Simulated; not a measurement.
# The interstitial Cu_i (void) in MgO (Fm-3m) at charge +2, part 2 of 2

How does the lattice of MgO (Fm-3m) respond to Cu_i (void) at charge +2, and which states lie at the filling edge? The model is a cell of 54 host atoms with 1 Cu put in.

Plane-wave PAW DFT, r2SCAN; relaxation and single points of a defect supercell at fixed charge in a uniform background.

So far: Set-up; Relaxing the atoms, r2SCAN.

### Step 2. Relaxing the atoms, r2SCAN (continued)

Level of this step: plane-wave PAW DFT, r2SCAN; relaxation of all atoms of a defect supercell at fixed charge in a uniform background; PAW set soft_1.

Step by step:

```csv
step,energy less that of the first step (eV),largest force component (eV/Å)
1,0.0000,7.7597
2,-5.2703,4.4451
3,-7.5971,2.0735
4,-8.3648,0.4944
5,-8.2322,1.1396
6,-8.4335,0.1787
7,-8.4371,0.1719
8,-8.4364,0.2088
9,-8.4406,0.1414
10,-8.4486,0.1576
11,-8.4491,0.4476
12,-8.4732,0.3362
13,-8.4941,0.0980
14,-8.4247,0.6583
15,-8.5064,0.0627
16,-8.5069,0.0863
17,-8.5080,0.0361
18,-8.5088,0.0232
19,-8.5088,0.0149
```

Relaxation steps 5, 8, 14 were tried and not accepted.

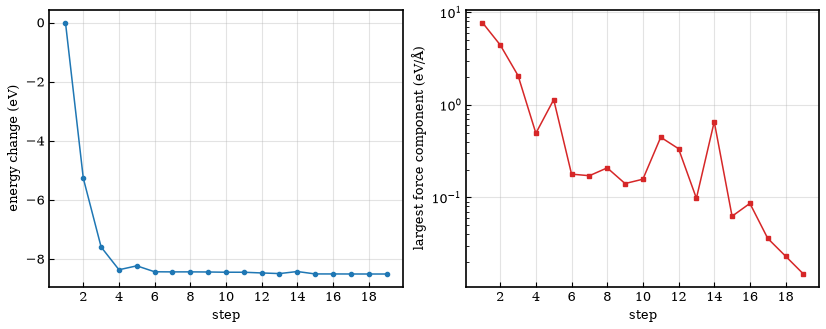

Energy and largest force along the relaxation.

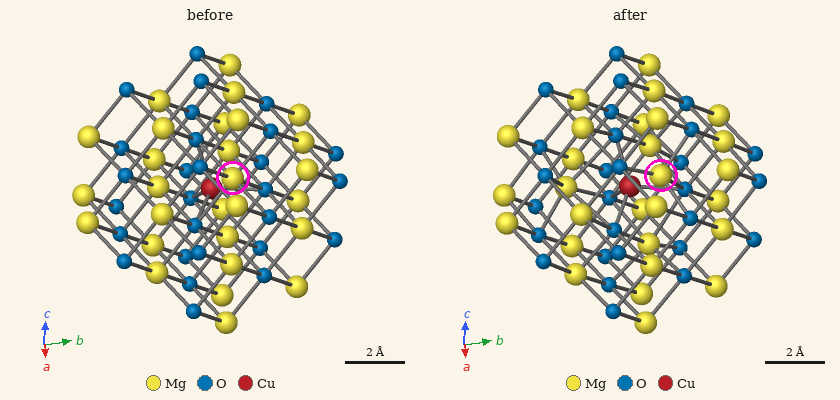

Before and after: the atoms that start within 5 Å of the centre. Mg25, which moves most, is ringed if it is among them.

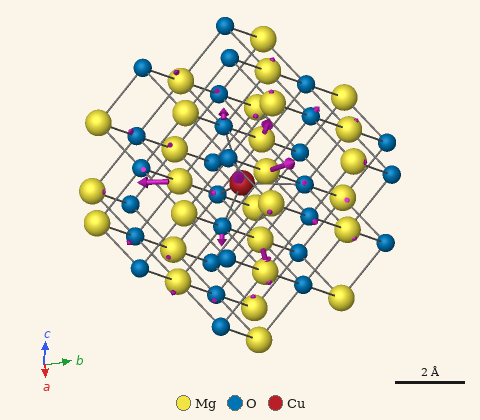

Displacements in the relaxation from the typed sites near the centre, exaggerated, the mean shift taken out; the longest in the cell stands for 0.56 Å.

The atoms that moved most (Å, from the sites as typed, ahead of the random displacement, the mean shift of all atoms taken out):

```csv
atom,dx,dy,dz,length
Mg25,0.349,0.260,0.350,0.558
Mg19,-0.271,0.137,-0.271,0.407
Cu55,0.092,0.298,0.093,0.326
Mg7,0.129,-0.168,-0.171,0.272
Mg29,-0.172,-0.167,0.128,0.272
O2,0.100,-0.021,-0.123,0.160
O24,-0.122,-0.019,0.100,0.159
O30,0.006,0.005,0.076,0.076
```

The largest force component ends at 0.0149 eV/Å, within the tolerance of 0.02 eV/Å. The energy fell by 8.51 eV, counted from the randomly displaced start.

Neighbours of Cu55 at the end:

```csv
atom,distance (Å)
O2,1.807
O24,1.807
O12,1.905
O6,2.072
Mg25,2.110
Mg19,2.191
Mg29,2.284
Mg7,2.284
```

### Step 3. Single point on the relaxed structure

The relaxed structure is kept and the sampling changed to a 2×2×2 shifted mesh. This run also reports how far each state near the gap is spread, and the spin density at the nuclei.

The sampling is now a 2×2×2 shifted mesh.

qp2_M1.point/input.yaml reads:

```yaml
crystal:
  checkpoint: "../qp2_M1.relax.run"
  host: checkpoint
total_charge: 2
basis:
  ecutwfc: 500
  xc_grid: 2
hamiltonian:
  xc: r2scan
  pseudopotentials: { kind: paw, paw: { folder: soft_1 } }
kpoints:
  mp_grid: { grid: [2, 2, 2], shift: [0.5, 0.5, 0.5] }
magnetization:
  spin_polarized: true
  initial_magnetization: 1
  spin_locking: { lock_magnetization: hard }
scf:
  occupations: { method: fermi_dirac, width: 0.01 }
  max_iter: 80
output:
  forces: true
  eigenvalues: true
  charged_corrections:
    epsilon: 3.24
    static_epsilon: 10.37
    defect_position: [0.25, 0.25, 0.916667]
  eigenstates: { localisation: true }
  populations: true
  efg: {}
checkpoint:
  read: "../qp2_M1.relax.run"
  write: "../qp2_M1.point.run"
  compress: false
  write_wavefunctions: false
  write_every: 100000
```

Launch:

```console
> dft run input.yaml --threads 4 --pin off --max-ram 7536MiB --backend cpu --events-out ev --progress --plain --runs-dir out
```

Numbers of over 12 decimals in the logs are rounded to 6 here.

What it wrote:

```text
[...]
crystal.checkpoint: the structure is that of <dir>, a `relax` run, at its step 19: its result, under r2scan at a charge of 2 e; 55 atoms read, 0 with a starting moment; crystal.structure_sha256 for this input is
[...]
Crystal: 55 atoms, lattice volume = 502.776 Å³
Basis set: ecut = 500 eV, 12675 PW (Γ), exchange–correlation on 144×144×144 points (8 copies of the dense FFT grid, shifted against one another)
Bands: 280, of which v1, the nominal top of the filled ones, is band 225 counted from 1 (224 counted from 0)
Symmetry: 1 space group operations
[...]
k-points: 4 of 8 (time reversal used)
[...]
Stability of the state it starts from, as read at its close in the collinear treatment: not read, because the mixer in use, unlike msr1, does not test its closes by its own steps (another_mixer); its run was given moments
Starting moments: Σ|m| = 1 μB on 55 of 55 sites; this step starts from the density that it was given
[...]
SCF iter  11: F=-74098.653845 eV  HF=-74098.653845 eV  |F-HF|=9.74e-9  |Δ(HF+E_count)|=   9.75e-8  Δρ=2.76e-6 (↑1.50e-6 ↓2.76e-6)  dr2=4.89e-8  dr2_τ=1.98e-10  dr2_m=2.30e-9  M=1.000 μB ∫|m|=1.127 μB  ethr=2.23e-11  ⟨swp⟩=3.5  Hψ=6648  notcnv=0
SCF 1 converged in 11 iterations: F = -74098.653845 eV  dr2 = 4.89e-8
[...]
this state was not tested for a lower state beside it, because the mixer in use, unlike msr1, does not test its closes by its own steps (another_mixer; see scf.mixing.algorithm and scf.lower_state_search)
SCF converged after 11 iterations
Magnetization: 1.0000 μB (225.0000 up, 224.0000 down)
Absolute magnetization: 1.1228 μB (∫|ρ↑−ρ↓|, with the PAW one-centre terms)
[...]
Per-site moments (μB) at R_I (Å): [(-8.22765316055113e-5, 0.858532), (0.115364, 0.745416), (-3.6503534014989725e-5, 0.842826), [... 52 left out ...]
Free energy (F): -74098.653845 eV
[...]
Internal energy: -74098.653845 eV  (E = F + TS)
E sigma→0 (E₀):  -74098.653845 eV
Fermi energy:    8.571526 (↑ 10.998891, ↓ 8.571523) eV
[...]
--- Forces (eV/Å), atoms counted from 1 ---
  atom   1  Mg    -0.00602311     0.00666362    -0.02197301
  atom   2  O      0.01840418    -0.05130093     0.03826561
  [... 3 atoms left out ...]
  atom   6  O      0.01910391     0.03501446     0.02004472
  atom   7  Mg     0.03473732    -0.01656992     0.02973823
  [... 4 atoms left out ...]
  atom  12  O     -0.01504386     0.01804325    -0.01292747
  [... 6 atoms left out ...]
  atom  19  Mg    -0.01106074     0.03608679    -0.01498594
  [... 4 atoms left out ...]
  atom  24  O      0.03506443    -0.06069906     0.01870490
  atom  25  Mg     0.01666982    -0.03482358     0.01540963
  [... 3 atoms left out ...]
  atom  29  Mg     0.03087053    -0.02114482     0.03652201
  [... 2 atoms left out ...]
  atom  32  O      0.00107147     0.00601510     0.00047250
  [... 22 atoms left out ...]
  atom  55  Cu    -0.08736535     0.06252133    -0.08879637
  max |Σ_I F_I| component: 1.33e-2 eV/Å
--- PAW observables at the nuclei: V_zz in 10²¹ V/m², potentials from the cell's mean, atoms counted from 1 ---
  [... 2 lines on atoms farther from the defect left out ...]
  atom   2  O  V_zz =    +6.474086   η = 0.4100   by run symmetry: allowed
            electrostatic potential = -623.632113 V   contact ρ = 2154.610741 e/Å³   contact ρ_s (e/Å³): all electrons +0.200798, valence +0.429906
  [... 6 lines on atoms farther from the defect left out ...]
  atom   6  O  V_zz =    +3.767072   η = 0.2059   by run symmetry: allowed
[...]
atom   7  Mg V_zz =    +0.985590   η = 0.2749   by run symmetry: allowed
[...]
atom  12  O  V_zz =    +8.180533   η = 0.0985   by run symmetry: allowed
[...]
atom  19  Mg V_zz =    +1.894103   η = 0.2501   by run symmetry: allowed
[...]
atom  24  O  V_zz =    +6.458346   η = 0.4132   by run symmetry: allowed
[...]
atom  25  Mg V_zz =    +2.790494   η = 0.2312   by run symmetry: allowed
[...]
atom  29  Mg V_zz =    +0.985644   η = 0.2665   by run symmetry: allowed
[...]
atom  32  O  V_zz =    +0.355081   η = 0.2566   by run symmetry: allowed
[...]
atom  55  Cu V_zz =    -6.269026   η = 0.2061   by run symmetry: allowed
[...]
--- Charged-cell corrections in eV (Makov–Payne, q = +2.000 e, ε = 3.240 of the electrons, 10.370 with the ions) ---
[...]
E_corr1          = +3.228629  (monopole, q²α_M/2εL)
  F Makov-Payne    = n/a  (the rows are of the electrons' constant alone; dft place-levels tells what screens the charge)
[...]
--- Band table (eV; the first three rows and the last of 8) ---
[...]
[... further k-points left out ...]
--- Löwdin populations: 55 sites ---
  site symbol       q [e]    m [muB]
     0     Mg      8.4303    -0.0003
     1      O      7.2397     0.1569
  [... 3 atoms left out ...]
     5      O      7.3458     0.0379
     6     Mg      8.4359    -0.0023
  [... 4 atoms left out ...]
    11      O      7.2569     0.1602
  [... 6 atoms left out ...]
    18     Mg      8.4466    -0.0011
  [... 4 atoms left out ...]
    23      O      7.2397     0.1568
    24     Mg      8.4521    -0.0025
  [... 3 atoms left out ...]
    28     Mg      8.4360    -0.0023
  [... 2 atoms left out ...]
    31      O      7.4119     0.0002
  [... 22 atoms left out ...]
    54     Cu     17.9919     0.4303
  spilling = 0.008287 (of n_electrons = 449.000000)
```

Wall time 2.8 min (4 threads of Intel Xeon 6975P-C (Granite Rapids), shared host); peak memory 4.1 GiB; 9.7 min of CPU time.

The column dr2 measures how far the density is from self-consistency, as an energy; F and HF (Harris–Foulkes) agree once it is small.

Under r2SCAN at a 2×2×2 shifted mesh the largest force component on this structure is 0.09 eV/Å.

From eigenstates.tsv, first k-point; energies on the run's zero. The participation number counts the atoms that a state is spread over, of 55; bands count from 0.

```csv
spin,band,energy (eV),occupation,participation,largest share on,share
down,218,7.741,1.00,20.2,Cu55,0.11
down,219,7.765,1.00,19.2,O40,0.15
down,220,7.926,1.00,16.6,O34,0.12
down,221,7.993,1.00,22.0,O46,0.10
down,222,8.118,1.00,6.4,Cu55,0.30
down,223,8.316,1.00,10.4,Cu55,0.20
down,224,9.014,0.00,3.9,Cu55,0.46
down,225,13.857,0.00,34.7,Cu55,0.08
down,226,15.510,0.00,27.7,Cu55,0.11
down,227,16.297,0.00,34.3,Cu55,0.08
down,228,16.537,0.00,29.4,O12,0.10
up,219,7.697,1.00,20.4,O54,0.10
up,220,7.827,1.00,23.8,Cu55,0.09
up,221,7.852,1.00,9.4,Cu55,0.21
up,222,7.903,1.00,16.8,O34,0.12
up,223,8.105,1.00,26.0,O54,0.06
up,224,8.240,1.00,13.0,Cu55,0.16
up,225,13.758,0.00,30.2,Cu55,0.10
up,226,15.406,0.00,28.3,Cu55,0.11
up,227,16.242,0.00,33.6,Cu55,0.08
up,228,16.459,0.00,27.1,O12,0.10
up,229,16.716,0.00,42.1,Mg25,0.06
```

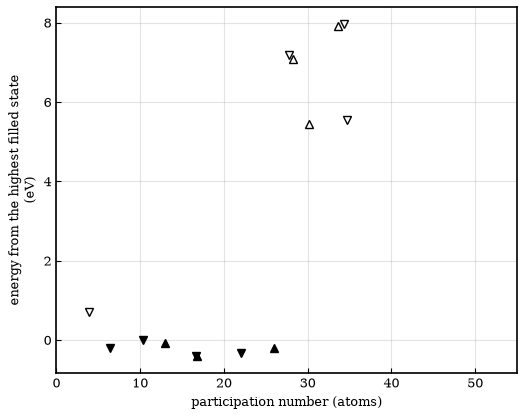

States next to the filling edge at the first k-point: energy against spread. Filled marks are occupied, open marks empty; triangles up and down are the spins.

Under r2SCAN at the first k-point of a 2×2×2 shifted mesh, the highest filled state is spin down, spread over 10 of 55 atoms, and the lowest empty one, 0.70 eV above it, is spin down, spread over 4 of 55 atoms.

Löwdin populations of the atoms near the centre, and their excess over far atoms of the same element, which can also hold differences between inequivalent host sites (the log counts sites from 0):

```csv
atom,distance from the centre (Å),electrons,excess
Cu55,0.33,17.992,-
O6,1.79,7.346,-0.070
O12,1.82,7.257,-0.159
O2,1.94,7.240,-0.176
O24,1.95,7.240,-0.176
Mg7,2.09,8.436,0.006
Mg29,2.09,8.436,0.006
Mg19,2.22,8.447,0.017
```

The largest moments in the atoms' spheres: Cu55 0.47, O12 0.12, O24 0.12, O2 0.12, O6 0.03, O54 0.02 μB.

Isotropic hyperfine couplings from the contact spin densities (Fermi contact term with core polarisation, no dipolar part), the largest:

```csv
atom,isotope,distance from the centre (Å),contact spin density (e/Å³),A (MHz)
Cu55,63Cu,0.33,-0.452,-79.5
O12,17O,1.82,0.268,-24.1
O2,17O,1.94,0.201,-18.0
O24,17O,1.95,0.200,-18.0
O6,17O,1.79,0.0463,-4.2
O54,17O,4.57,0.0414,-3.7
O16,17O,4.57,0.0414,-3.7
Mg25,25Mg,2.38,-0.0698,2.8
Mg7,25Mg,2.09,-0.0425,1.7
Mg29,25Mg,2.09,-0.0424,1.7
```

From the caveats of place-levels on the r2SCAN run of this state at a 2×2×2 shifted mesh, each cut to its opening words:

- charge +2 (1 μB): it parts from the run at its places by a charge that spreads by about 1.4 Å along one vector (1.3 Å or more is wide), by its potential at epsilon 3.24, taken [...]
- charge +2 (1 μB): its alignment with the host at atomic sites is doubtful: the mean over the far sites moves by -0.0889 eV from their farther parts to their nearer, more than [...]
- charge +2 (1 μB): its displacements don't fall off away from the defect: farther atoms stand 0.015 Å off the host's places
- charge +2 (1 μB): flagged: stability check not made

### Step 4. What came out

| Property | Result |
| --- | --- |
| charge | +2 |
| total moment | 1.00 μB, locked in the input |
| energy gained in the first finished relaxation of this state as set up | 8.51 eV, from the start as set up |
| largest displacement from the places given at the start | 0.56 Å |
| neighbours of Cu55 | O 1.81, O 1.81, O 1.91, O 2.07, Mg 2.11, Mg 2.19 Å |
| correction by place-levels, image charge and alignment (r2SCAN) | 1.97 eV |
| highest filled state at the first k-point | spin down, spread over 10 of 55 atoms |
| lowest empty state at the first k-point | 0.70 eV above it, spin down, spread over 4 of 55 atoms |
| largest moment in an atom's sphere | 0.47 μB on Cu55 |
| largest contact hyperfine coupling | -79 MHz (63Cu, Cu55) |

**Reading.** At charge +2 the cell relaxes by 8.51 eV from its start (a figure that depends in part on that start) in its first finished relaxation; after the last one (r2SCAN) atoms stand up to 0.56 Å from the places given at the start; at the first k-point the highest filled state is spread over 10 of 55 atoms and the lowest empty one lies 0.70 eV above it. place-levels (r2SCAN) holds charge +2 at 1 μB, and puts (+2/+1) at 0.17 eV above the valence top, with a gap of 5.68 eV. The energy fell by 8.509 eV from the randomly displaced start; against the sites as typed, Mg25 ends farthest off, by 0.56 Å, once the mean shift is taken out. Against a neutral run at the same places, place-levels reads the difference in charge as wide (1.43 Å where it is widest against the cell, wide from 1.26 Å); the carrier so read can be that of either run. Keep in mind: the images are only 8.9 Å apart; r2SCAN makes the gap too small and tends to spread out bound carriers.

[Logs are printed without paths, hosts, clocks, repeated set-up lines and the standing remarks that a program may print on its own settings, such as how far it seeks lower states.]

[Hosts, paths, dates, database ids (printed as entryN), source tags and the programs' standing remarks are cut or masked in the printed files.]

[A defect's name tells the site on which it was built; relaxed atoms can leave that site.]

[For some hosts the program warned that the k-mesh of the response run may be too coarse for force constants and the static dielectric constant; such warnings are not shown here.]
